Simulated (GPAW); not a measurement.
## Dielectric function and optical constants of NaCl

Wanted: where NaCl starts to absorb, how strongly, and its refractive index.

Method: DFT, RPBE, plane-wave PAW (GPAW data sets), scalar-relativistic, RPA, optical limit, in GPAW 26.7.0.

## 1. Starting point

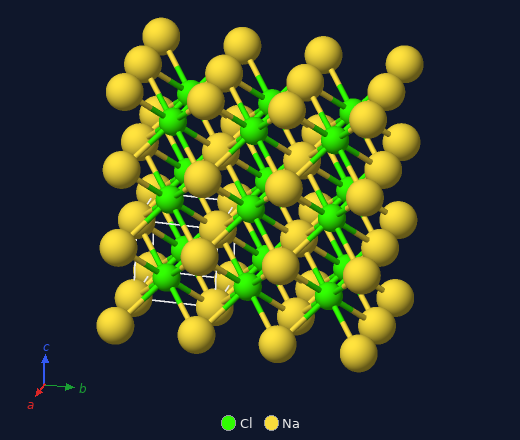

The cell as given, slightly off an axis (chlorine green, sodium yellow). 2×3×3 cells are drawn. Some periodic images of atoms are drawn too.

Structure file:

```cif
data_structure
_symmetry_space_group_name_H-M 'Pm-3m'
_symmetry_Int_Tables_number 221
_cell_length_a 2.8600
_cell_length_b 2.8600
_cell_length_c 2.8600
_cell_angle_alpha 90.000
_cell_angle_beta 90.000
_cell_angle_gamma 90.000
_cell_volume 23.39
loop_
_atom_site_label
_atom_site_type_symbol
_atom_site_symmetry_multiplicity
_atom_site_Wyckoff_symbol
_atom_site_fract_x
_atom_site_fract_y
_atom_site_fract_z
_atom_site_occupancy
Cl1 Cl 1 b 0.50000 0.50000 0.50000 1
Na1 Na 1 a 0.00000 0.00000 0.00000 1
```

## 2. Ground state

First the ground state: is it a metal or has it a gap?

This step: DFT, RPBE, plane-wave PAW (GPAW data sets), scalar-relativistic, ground state (GPAW 26.7.0).

Contents of gs.py:

```python
from ase import Atoms
from ase.dft.bandgap import bandgap
from gpaw import GPAW, PW, FermiDirac

atoms = Atoms(['Cl', 'Na'],
              cell=[[2.86000000, 0.00000000, 0.00000000],
                    [0.00000000, 2.86000000, 0.00000000],
                    [0.00000000, 0.00000000, 2.86000000]],
              scaled_positions=[[0.50000000, 0.50000000, 0.50000000],
                                [0.00000000, 0.00000000, 0.00000000]],
              pbc=[True, True, True])
atoms.calc = GPAW(mode=PW(400), xc='RPBE', kpts={'size': (8, 8, 8), 'gamma': True},
                  occupations=FermiDirac(0.05), maxiter=150, txt='gs.txt')
print('energy (eV)', atoms.get_potential_energy())
print('Fermi level (eV)', atoms.calc.get_fermi_level())
print('valence electrons', atoms.calc.get_number_of_electrons())
print('gap (eV)', bandgap(atoms.calc, output=None)[0])
print('direct gap (eV)', bandgap(atoms.calc, direct=True, output=None)[0])
atoms.calc.write('gs.gpw')
```

Command:

```
> OMP_NUM_THREADS=1 python gs.py
```

Numbers of over 12 decimals in the logs are rounded to 6 here.

The log of the run:

```text
__  _  _
 | _ |_)|_||  |
 |__||  | ||/\| - 26.7.0

Versions:
  Python: 3.12.14
  ASE:    3.29.0
  Numpy:  2.5.5
  Scipy:  1.18.1
  Libxc:  7.0.0

Input parameters:
  mode=PW(ecut=400.0),
  kpts=MonkhorstPack(size=(8, 8, 8), gamma=True),
  maxiter=150,
  occupations=Occupations(name='fermi-dirac', width=0.05, fixmagmom=False),
  xc=XC(name='RPBE')

Diagonalizing LCAO Hamiltonian
Converting LCAO to pw mode
   .------.
  /|      |
 * |      |
 | |  Cl  |
 | .------.
 |/      /
 Na-----*

Atoms  # Å, Bohr magnetons
|   | symbol |        x |        y |        z |    initial magnetic moments |
| 0 |     Cl | 1.430000 | 1.430000 | 1.430000 | ( 0.0000,  0.0000,  0.0000) |
| 1 |     Na | 0.000000 | 0.000000 | 0.000000 | ( 0.0000,  0.0000,  0.0000) |

Unit cell  # Å
| periodic |        x |        y |        z |  lengths |    angles |
|      yes | 2.860000 | 0.000000 | 0.000000 | 2.860000 | 90.000000 |
|      yes | 0.000000 | 2.860000 | 0.000000 | 2.860000 | 90.000000 |
|      yes | 0.000000 | 0.000000 | 2.860000 | 2.860000 | 90.000000 |

Number of symmetries: 48
Symmetry operations  # r_c * U_cc + t_c -> r_c
|    | kind |            matrix            |
|  0 |  E   |  1, 0, 0,  0, 1, 0,  0, 0, 1 |
|  1 |  σ   |  1, 0, 0,  0, 1, 0,  0, 0,-1 |
|  2 |  σ   |  1, 0, 0,  0, 0, 1,  0, 1, 0 |
|  3 |  C4  |  1, 0, 0,  0, 0, 1,  0,-1, 0 |
|  4 |  C4  |  1, 0, 0,  0, 0,-1,  0, 1, 0 |
|  5 |  σ   |  1, 0, 0,  0, 0,-1,  0,-1, 0 |
|  6 |  σ   |  1, 0, 0,  0,-1, 0,  0, 0, 1 |
|  7 |  C2  |  1, 0, 0,  0,-1, 0,  0, 0,-1 |
|  8 |  σ   |  0, 1, 0,  1, 0, 0,  0, 0, 1 |
|  9 |  C2  |  0, 1, 0,  1, 0, 0,  0, 0,-1 |
| 10 |  C3  |  0, 1, 0,  0, 0, 1,  1, 0, 0 |
| 11 |  S6  |  0, 1, 0,  0, 0, 1, -1, 0, 0 |
| 12 |  S6  |  0, 1, 0,  0, 0,-1,  1, 0, 0 |
| 13 |  C3  |  0, 1, 0,  0, 0,-1, -1, 0, 0 |
| 14 |  C4  |  0, 1, 0, -1, 0, 0,  0, 0, 1 |
| 15 |  S4  |  0, 1, 0, -1, 0, 0,  0, 0,-1 |
| 16 |  C3  |  0, 0, 1,  1, 0, 0,  0, 1, 0 |
| 17 |  S6  |  0, 0, 1,  1, 0, 0,  0,-1, 0 |
| 18 |  σ   |  0, 0, 1,  0, 1, 0,  1, 0, 0 |
| 19 |  C4  |  0, 0, 1,  0, 1, 0, -1, 0, 0 |
| 20 |  C2  |  0, 0, 1,  0,-1, 0,  1, 0, 0 |
| 21 |  S4  |  0, 0, 1,  0,-1, 0, -1, 0, 0 |
| 22 |  S6  |  0, 0, 1, -1, 0, 0,  0, 1, 0 |
| 23 |  C3  |  0, 0, 1, -1, 0, 0,  0,-1, 0 |
| 24 |  S6  |  0, 0,-1,  1, 0, 0,  0, 1, 0 |
| 25 |  C3  |  0, 0,-1,  1, 0, 0,  0,-1, 0 |
| 26 |  C4  |  0, 0,-1,  0, 1, 0,  1, 0, 0 |
| 27 |  σ   |  0, 0,-1,  0, 1, 0, -1, 0, 0 |
| 28 |  S4  |  0, 0,-1,  0,-1, 0,  1, 0, 0 |
| 29 |  C2  |  0, 0,-1,  0,-1, 0, -1, 0, 0 |
| 30 |  C3  |  0, 0,-1, -1, 0, 0,  0, 1, 0 |
| 31 |  S6  |  0, 0,-1, -1, 0, 0,  0,-1, 0 |
| 32 |  C4  |  0,-1, 0,  1, 0, 0,  0, 0, 1 |
| 33 |  S4  |  0,-1, 0,  1, 0, 0,  0, 0,-1 |
| 34 |  S6  |  0,-1, 0,  0, 0, 1,  1, 0, 0 |
| 35 |  C3  |  0,-1, 0,  0, 0, 1, -1, 0, 0 |
| 36 |  C3  |  0,-1, 0,  0, 0,-1,  1, 0, 0 |
| 37 |  S6  |  0,-1, 0,  0, 0,-1, -1, 0, 0 |
| 38 |  σ   |  0,-1, 0, -1, 0, 0,  0, 0, 1 |
| 39 |  C2  |  0,-1, 0, -1, 0, 0,  0, 0,-1 |
| 40 |  σ   | -1, 0, 0,  0, 1, 0,  0, 0, 1 |
| 41 |  C2  | -1, 0, 0,  0, 1, 0,  0, 0,-1 |
| 42 |  C2  | -1, 0, 0,  0, 0, 1,  0, 1, 0 |
| 43 |  S4  | -1, 0, 0,  0, 0, 1,  0,-1, 0 |
| 44 |  S4  | -1, 0, 0,  0, 0,-1,  0, 1, 0 |
| 45 |  C2  | -1, 0, 0,  0, 0,-1,  0,-1, 0 |
| 46 |  C2  | -1, 0, 0,  0,-1, 0,  0, 0, 1 |
| 47 |  i   | -1, 0, 0,  0,-1, 0,  0, 0,-1 |

BZ-sampling:
  Number of BZ points: 512
  Number of IBZ points: 35

  Monkhorst-Pack size: [8, 8, 8]
  Monkhorst-Pack shift: [0.0625, 0.0625, 0.0625]

K-points  # in reciprocal-cell coordinates
|     |                                coordinates |     weight |
|   0 | (  0.00000000,   0.00000000,   0.00000000) | 0.00195312 |
|   1 | (  0.12500000,   0.00000000,   0.00000000) | 0.01171875 |
|   2 | (  0.12500000,   0.12500000,   0.00000000) | 0.02343750 |
|   3 | (  0.12500000,   0.12500000,   0.12500000) | 0.01562500 |
|   4 | (  0.25000000,   0.00000000,   0.00000000) | 0.01171875 |
|   5 | (  0.25000000,   0.12500000,   0.00000000) | 0.04687500 |
|   6 | (  0.25000000,   0.12500000,   0.12500000) | 0.04687500 |
|   7 | (  0.25000000,   0.25000000,   0.00000000) | 0.02343750 |
|   8 | (  0.25000000,   0.25000000,   0.12500000) | 0.04687500 |
|   9 | (  0.25000000,   0.25000000,   0.25000000) | 0.01562500 |
| ... |                                            |            |
|  34 | (  0.50000000,   0.50000000,   0.50000000) | 0.00195312 |

Plane wave coefficients: 441
Cutoff: 400.0 eV

Spin-components: 1 (collinear spins)
Bands:           11
Projectors:      10
Spin-degeneracy: 2
Datatype:        complex128

Parallelization:
  kpt:    1
  domain: 1
  band:   1

Density:
  Valence electrons: 14.0
  Components: 1
  Grid points: [14 14 14]
  Charge: 0.0  # |e|

Potential:
  Grid points: [14 14 14]

species:
  Cl:
    name:    Chlorine
    id:
    Z:       17.0
    valence: 7
    core:    10
    charge:  0.0  # [|e|]
    compensation charges:
      type: gauss
      rc: 0.25  # [Å]
      lmax: 2
    cutoffs:
      filter: 1.40  # [Å]
      core: 1.49  # [Å]
    projectors
    | kind |    occ | energy [eV] | rcut [Å] |
    |   3s |  2.000 |     -20.687 |    0.794 |
    |   3p |  5.000 |      -8.572 |    0.794 |
    |    s |        |       6.524 |    0.794 |
    |    p |        |      18.639 |    0.794 |
    |    d |        |       0.000 |    0.794 |

    Using partial waves for Cl as LCAO basis

  Na:
    name:    Sodium
    id:
    Z:       11.0
    valence: 7
    core:    4
    charge:  0.0  # [|e|]
    compensation charges:
      type: gauss
      rc: 0.37  # [Å]
      lmax: 2
    cutoffs:
      filter: 2.17  # [Å]
      core: 2.59  # [Å]
    projectors
    | kind |    occ | energy [eV] | rcut [Å] |
    |   3s |  1.000 |      -2.721 |    1.201 |
    |   2p |  6.000 |     -28.640 |    1.217 |
    |   3p |  0.000 |      -0.777 |    1.217 |
    |    s |        |      24.491 |    1.201 |
    |    d |        |       0.000 |    1.238 |

    Using partial waves for Na as LCAO basis

Reference energy: -16980.336880  # eV

eigensolver:
  PPCG
  Converge bands: occupied
  niter=2

density mixing:
  MSR1-Mixer
  Pratt-step length: 0.05
  Maximum mixing coefficient: 0.75
  Old densities: 10
  SVD Regularization: 0.005
  Good broyden scale: 1.0
  Trust region scale: 1.0
  Backstep threshold: 4.0
  History deletion threshold: 6.0
  Fourier metric: weight=20.0, sigma=0.015

occupation numbers:
  Fermi-Dirac:
    width: 0.0500  # eV

poisson solver:
  ecut: 3200.0  # eV

xc functional:
  name: RPBE with 2 nearest neighbor stencil

convergence criteria:
- Maximum [total energy] change in last 3 cyles: 0.0005 eV / valence electron
- Maximum integral of absolute [dens]ity change: 0.0001 electrons / valence electron
- Maximum integral of absolute [eigenst]ate change: 4e-08 eV^2 / valence electron
maximum number of iterations: 150

SCF iterations
|iter     |      energy | eigst |  dens |
|iter:   1||   -3.700313 | -0.34 |       |
|iter:   2||   -3.665538 | -2.03 | -1.34 |
|iter:   3||   -3.437073 | -1.86 | -1.37 |
|iter:   4||   -3.436438 | -3.59 | -1.85 |
|iter:   5||   -3.437461c| -4.03 | -2.19 |
|iter:   6||   -3.437479c| -5.83 | -3.36 |
|iter:   7||   -3.437485c| -6.71 | -3.78 |
|iter:   8||   -3.437485c| -7.80c| -4.45c|

Converged in 8 steps
SCF loop duration: 2.938 s (0.367 s/step)
Energy contributions relative to reference atoms: (reference = -16980.336880)

Energy contributions:
  Kinetic:          41.088276
  Coulomb:         -32.250045
  Zero:             -0.083996
  External:          0.000000
  Xc:              -12.191720
  Entropy:          -0.000000
  Spinorbit:         0.000000
  ----------------------------
  Free energy:      -3.437485
  Extrapolated:     -3.437485

dipole moment: (-2.638127, -2.638127, -2.638127)  # |e|*Ang

Fermi level: 10.478
Eigenvalues  # (at kpt = [0.000, 0.000, 0.000])
| band index |      eig [eV] | occ [0-2] |
|          0 |       -15.280 |     2.000 |
|          1 |       -15.280 |     2.000 |
|          2 |       -15.280 |     2.000 |
|          3 |        -9.652 |     2.000 |
|          4 |         6.053 |     2.000 |
|          5 |         6.053 |     2.000 |
|          6 |         6.053 |     2.000 |
|          7 |        15.050 |     0.000 |
|          8 |        30.566 |     0.000 |
|          9 |        30.566 |     0.000 |
|         10 |        30.566 |     0.000 |

Gap: 4.617 eV
Transition (v -> c):
  (s=0, k=30, n=6, [0.50, 0.50, 0.00]) -> (s=0, k=30, n=7, [0.50, 0.50, 0.00])
No difference between direct/indirect transitions

--- standard output ---
energy (eV) -3.437485
Fermi level (eV) 10.478428
valence electrons 14.0
gap (eV) 4.616885
direct gap (eV) 4.616885
```

Elapsed: 4.6 s, on 1 thread of Arm Neoverse V1, shared host; peak memory 0.12 GiB.

This step gave:

```
energy                 : -3.437 eV
Fermi energy           : 10.48 eV
gap on the k-mesh      : 4.617 eV
direct gap on the mesh : 4.617 eV
electrons              : 14
```

There is a gap, 4.62 eV on this mesh (points off the mesh can give less), so no carriers' term is needed.

## 3. Bands for the response

At the fixed density, many empty bands are solved on the mesh of the response, since the spectrum sums over them.

This step: DFT, RPBE, plane-wave PAW (GPAW data sets), scalar-relativistic, bands at fixed density (GPAW 26.7.0).

Contents of nscf.py:

```python
from ase.dft.bandgap import bandgap
from gpaw import GPAW, FermiDirac

calc = GPAW('gs.gpw').fixed_density(kpts={'size': (12, 12, 12), 'gamma': True}, nbands=23, convergence={'bands': 17},
                                    occupations=FermiDirac(0.001), txt='nscf.txt')
print('gap (eV)', bandgap(calc, output=None)[0])
print('direct gap (eV)', bandgap(calc, direct=True, output=None)[0])
calc.write('full.gpw', mode='all')
```

Command:

```
> OMP_NUM_THREADS=1 python nscf.py
```

The log of the run:

```text
Diagonalizing LCAO Hamiltonian
Converting LCAO to pw mode
convergence criteria:
- Maximum integral of absolute [eigenst]ate change: 4e-08 eV^2 / valence electron
maximum number of iterations: 150

SCF iterations
|iter     |      energy | eigst |  dens |
|iter:   1||             | +2.75 |       |
|iter:   2||             | +0.73 |       |
|iter:   3||             | -1.61 |       |
|iter:   4||             | -3.45 |       |
|iter:   5||             | -5.26 |       |
|iter:   6||             | -6.83 |       |
|iter:   7||             | -8.13c|       |
SCF steps: 7
  __  _  _
 | _ |_)|_||  |
 |__||  | ||/\| - 26.7.0

Versions:
  Python: 3.12.14
  ASE:    3.29.0
  Numpy:  2.5.5
  Scipy:  1.18.1
  Libxc:  7.0.0

Input parameters:
  mode=PW(ecut=400.0),
  convergence={'bands': 17},
  gpts=array([14, 14, 14]),
  kpts=MonkhorstPack(size=(12, 12, 12), gamma=True),
  maxiter=150,
  nbands=23,
  occupations=Occupations(name='fermi-dirac', width=0.001, fixmagmom=False),
  parallel={},
  xc=XC(name='RPBE')

--- standard output ---
gap (eV) 4.616885
direct gap (eV) 4.616885
```

The job ended after 12 s (1 thread; peak memory 0.14 GiB).

## 4. Dielectric function, RPA

Transitions between filled and empty bands, summed over the zone, give the optical response, so mesh, band count and broadening shape it.

The induced potential is part of this response.

This step: DFT, RPBE, plane-wave PAW (GPAW data sets), scalar-relativistic, RPA, optical limit (GPAW 26.7.0).

Contents of df.py:

```python
from gpaw.response.df import DielectricFunction

df = DielectricFunction('full.gpw', frequencies={'type': 'nonlinear', 'domega0': 0.03, 'omega2': 8},
                        ecut=80,
                        eta=0.1,
                        nbands=17,
                        txt='df.txt')
for direction in ['x']:
    df.get_dielectric_function(xc='RPA', direction=direction, filename=f'df_{direction}.csv')
```

Command:

```
> OMP_NUM_THREADS=1 python df.py
```

The log of the run:

```text
Using integrator: PointIntegrator
NonLinearFrequencyDescriptor(from 0.000 to 52.646 eV, 472 points)
Nonperiodic BCs:  [False False False]
Using integrator: PointIntegrator
NonLinearFrequencyDescriptor(from 0.000 to 52.646 eV, 472 points)
Nonperiodic BCs:  [False False False]

Calculating chi0 body with:
    Ground state adapter containing:
    Number of spins: 1
    Number of kpoints: 1728
    Number of irreducible kpoints: 84
    Number of completely occupied states: 7
    Number of partially occupied states: 7

    Linear response parametrization:
    q_c: [0.0, 0.0, 0.0]
    Number of frequency points: 472
    Planewave cutoff: 80.0
    Number of bands: 17
    Number of planewaves: 33
    Broadening (eta): 0.1

Integrating chi0 body.

Symmetries of q_c:
    Direct symmetries (Uq -> q): 48
    Indirect symmetries (TUq -> q): 0
In total 48 allowed symmetries.

84 groups of equivalent kpoints. 95.138889% reduction.

Integral kind: spectral function

Calculating chi0 optical extensions with:
    Ground state adapter containing:
    Number of spins: 1
    Number of kpoints: 1728
    Number of irreducible kpoints: 84
    Number of completely occupied states: 7
    Number of partially occupied states: 7

    Linear response parametrization:
    Number of frequency points: 472
    Planewave cutoff: 80.0
    Number of bands: 17
    Number of planewaves: 33
    Broadening (eta): 0.1
Integrating chi0 head and wings.

Symmetries of q_c:
    Direct symmetries (Uq -> q): 48
    Indirect symmetries (TUq -> q): 0
In total 48 allowed symmetries.

84 groups of equivalent kpoints. 95.138889% reduction.

Integral kind: spectral function wings
```

Elapsed: 3.9 s, on 1 thread; peak memory 0.21 GiB.

This step gave:

| Item | Value |
| --- | --- |
| electronic dielectric constant ε∞, mean over x, y and z (by symmetry where fewer were run) | 3.016 |
| main peak of Im epsilon, first axis | 10.26 eV |

The Im ε, E ∥ x has structure finer than the step of the table below, so its rows give means over 2 eV, whole bins alone (the curve runs from 0 to 25.0 eV). Peaks (eV: height): 10.2: 6.90, 11.2: 6.77, 12.7: 5.58, 13.9: 5.89, 15.5: 2.70, 19.7: 6.21.

Values under the direct gap are tails of Lorentzian lines. Table of Im ε, E ∥ x by photon energy; means over each step:

```csv
photon energy (eV),"Im ε, E ∥ x"
2,0.00605
4,0.0154
6,0.0412
8,0.813
10,4.75
12,4.51
14,2.93
16,1.46
18,1.24
20,2.47
22,0.888
```

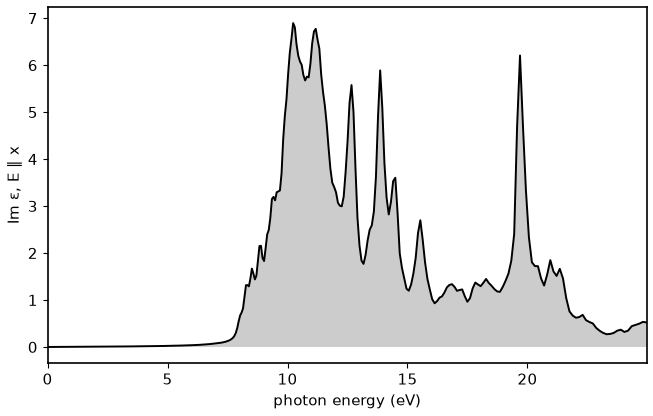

Im ε, E ∥ x, plotted against photon energy.

Table of Re ε, E ∥ x by photon energy:

```
photon energy (eV)  Re ε, E ∥ x
               0.0         3.02
               2.5         3.11
               5.0         3.46
               7.5         4.72
              10.0         6.36
              12.5         1.87
              15.0       -0.407
              17.5        0.631
              20.0        -1.85
              22.5       -0.480
```

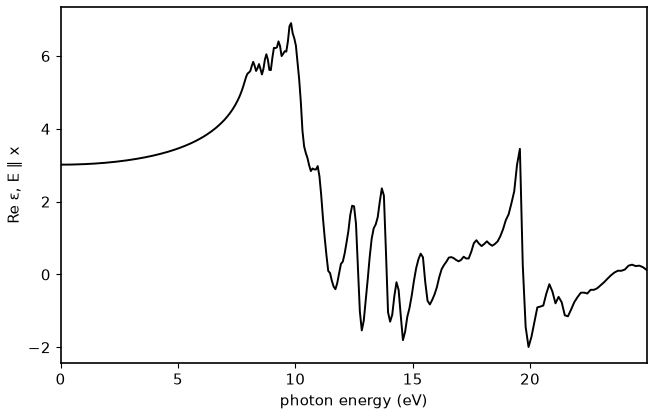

Re ε, E ∥ x, plotted against photon energy.

The reflectivity at normal incidence, E ∥ x has structure finer than the step of the table below, so its rows give means over 1 eV, whole bins alone (the curve runs from 0 to 25.0 eV). Peaks (eV: height): 11.3: 33.0, 12.8: 38.5, 14.0: 36.6, 14.7: 43.6, 20.1: 43.4, 21.8: 50.8, 22.9: 44.7.

Table of reflectivity at normal incidence, E ∥ x by photon energy; means over each step:

```csv
photon energy (eV),"reflectivity at normal incidence, E ∥ x (%)"
1,7.31
2,7.49
3,7.81
4,8.31
5,9.05
6,10.2
7,12.2
8,16.2
9,19.5
10,26.1
11,29.3
12,24.1
13,24.3
14,27.8
15,27.5
16,22.7
17,10.4
18,7.63
19,7.99
20,35.9
21,30.6
22,44.1
23,39.8
24,15.2
```

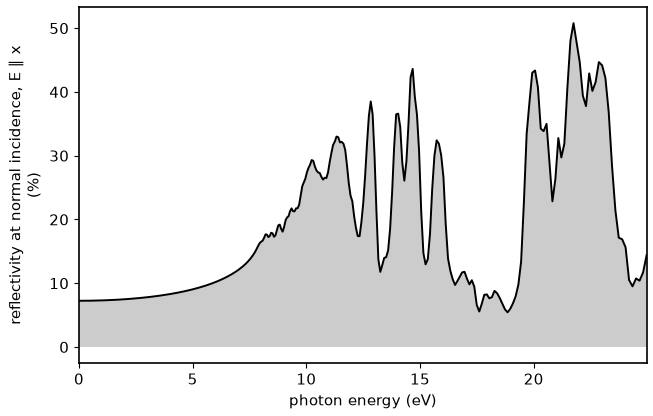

Reflectivity at normal incidence, E ∥ x, plotted against photon energy.

The Im ε, E ∥ x has structure finer than the step of the table below, so its rows give means over 1 eV, whole bins alone (the curve runs from 0 to 25.0 eV). Peaks (eV: height): without local fields 11.1: 11.7, 13.6: 6.07, 17.8: 2.78; with local fields 10.2: 6.90, 11.2: 6.77, 12.7: 5.58, 13.9: 5.89, 15.5: 2.70, 19.7: 6.21.

Values under the direct gap are tails of Lorentzian lines. Im ε, E ∥ x against photon energy; means over each step:

```csv
photon energy (eV),without local fields,with local fields
1,0.00423,0.00283
2,0.00895,0.00596
3,0.0148,0.00981
4,0.0228,0.0151
5,0.0355,0.0233
6,0.0590,0.0385
7,0.121,0.0784
8,1.04,0.689
9,3.37,2.21
10,8.41,5.23
11,10.8,6.09
12,6.88,3.73
13,4.47,3.18
14,3.57,3.80
15,2.01,1.85
16,1.30,1.42
17,1.68,1.21
18,1.98,1.29
19,0.686,1.56
20,0.271,3.22
21,0.370,1.56
22,0.193,0.751
23,0.113,0.381
24,0.179,0.361
```

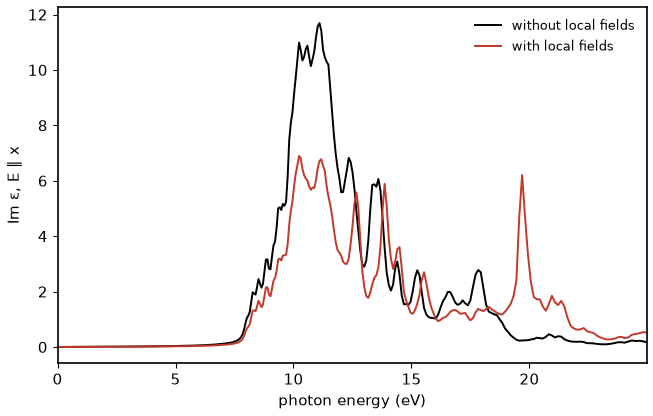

Im ε, E ∥ x against photon energy.

The loss function −Im 1/ε at q → 0, E ∥ x has structure finer than the step of the table below, so its rows give means over 2 eV, whole bins alone (the curve runs from 0 to 25.0 eV). Peaks (eV: height): 15.1: 0.817, 16.1: 1.07, 23.4: 3.57.

Values under the direct gap are tails of Lorentzian lines. Table of loss function −Im 1/ε at q → 0, E ∥ x by energy loss; means over each step:

```
energy loss (eV)  loss function −Im 1/ε at q → 0, E ∥ x
               2                                 6.3e-4
               4                                0.00141
               6                                0.00279
               8                                 0.0240
              10                                 0.0912
              12                                  0.225
              14                                  0.329
              16                                  0.686
              18                                  0.571
              20                                  0.346
              22                                  0.813
```

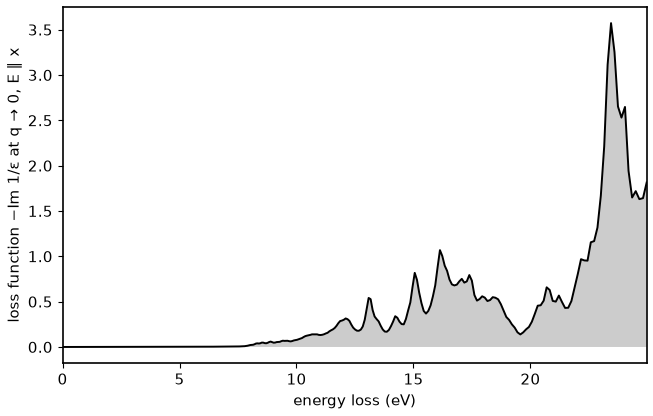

Loss function −Im 1/ε at q → 0, E ∥ x, plotted against energy loss.

From ε follow the optical constants at some laser and lamp lines:

```
wavelength (nm)     n      k  R (%)     1/α
           1064  1.74  0.001    7.3   89 µm
            800  1.75  0.001    7.4   50 µm
            633  1.75  0.002    7.5   30 µm
            450  1.77  0.002    7.7   15 µm
            365  1.79  0.003    8.0  8.9 µm
            308  1.81  0.004    8.3  5.9 µm
            248  1.86  0.006    9.0  3.2 µm
```

Below the direct gap, k and the depth come from the tails of the Lorentzian lines, not from transitions.

## 5. Results

| Property | Result |
| --- | --- |
| electronic dielectric constant ε∞, mean over x, y and z (by symmetry where fewer were run) (RPA) | 3.02 |
| main peak of Im epsilon, first axis | 10.3 eV |

**Reading.** At this level (RPBE, RPA) NaCl has ε∞ = 3.02 and n = 1.74 at 1550 nm, and Im ε peaks at 10.3 eV. On the mesh the gap is 4.62 eV and the least direct gap 4.62 eV. Local fields change the static value along x from 3.64 to 3.02 (-17 %). Distinct maxima of Im ε, read by a parabola through the highest points, lie at 10.26 eV (6.9), 11.15 eV (6.8), 13.87 eV (5.9) and 19.69 eV (6.2). Excitons and phonon-assisted transitions are missing; RPBE gaps are as a rule too small, which pulls the onset down and ε∞ up. The sum runs over mesh points, so small or evenly spaced maxima can still be ripples of the mesh.

[Machine, clock and banner lines and Python warnings are left out of the logs.]

[Logs are printed without paths, hosts, clocks, repeated set-up lines and the standing remarks that a program may print on its own settings, such as how far it seeks lower states.]

[Hosts, paths, dates, database ids (printed as entryN), source tags and the programs' standing remarks are cut or masked in the printed files.]
